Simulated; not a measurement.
# How the atoms sit in SrMg₂Sb₂

SrMg₂Sb₂ (space group P3̄m1, No. 164); a = 4.696 Å and c = 7.749 Å. This is the relaxed structure, by PBEsol.

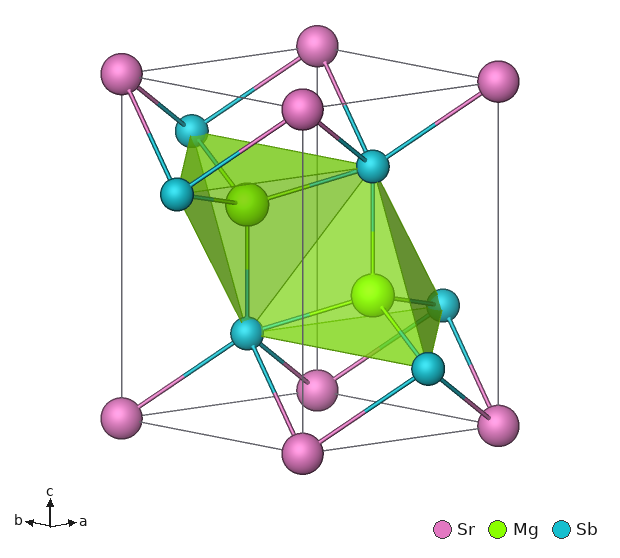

The Mg atoms sit inside the shaded polyhedra. Thin lines mark the conventional cell. Atoms beyond the cell are drawn where they complete the neighbours of those inside.

Each Sr has six Sb neighbours, 3.35 Å away, at the corners of an octahedron. Around each Mg lie four Sb, at the corners of a tetrahedron, 2.86–2.90 Å away. The SrSb₆ octahedra share edges with one another. The MgSb₄ tetrahedra share edges and corners with one another. Each Sb is bound to four Mg and three Sr. The bonds link all atoms into one three-dimensional net.

With 1 formula unit in a cell of 148.0 Å³ the density is 4.26 g/cm³. The structure is taken as given: this run doesn't tell whether it is the form that the compound takes at room conditions.

Measured cost: 8.6 s on 4 threads of Arm Neoverse V2, shared host (cell relaxation, PBEsol, SrMg2Sb2, 5 atoms, k-mesh 7×7×4, cutoff 420 eV).
